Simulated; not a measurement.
# Structure of MnSe

MnSe, trigonal, space group R3̄m (No. 166), a = 3.749 Å and c = 9.142 Å. This is the relaxed structure, by PBEsol.

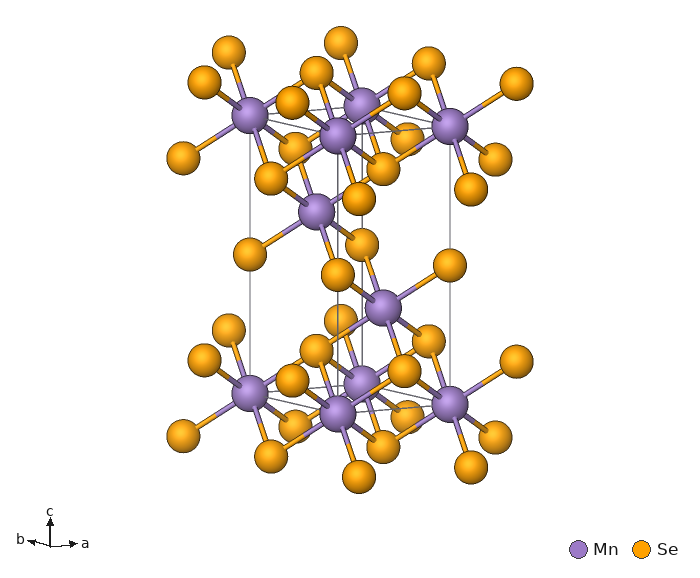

The frame is the conventional cell. Atoms beyond the cell are drawn where they complete the neighbours of those inside.

Around each Mn lie six Se, at the corners of a regular octahedron, 2.65 Å away. The MnSe₆ octahedra share edges and corners with one another. Each Se is bound to six Mn. The bonds link all atoms into one three-dimensional net.

With 3 formula units in a cell of 111.3 Å³ the density is 5.99 g/cm³.

Measured cost: 23 s on 8 threads of Arm Neoverse V2, shared host (cell relaxation, PBEsol, spin-polarised, MnSe, 4 atoms, k-mesh 12×12×12, cutoff 420 eV).
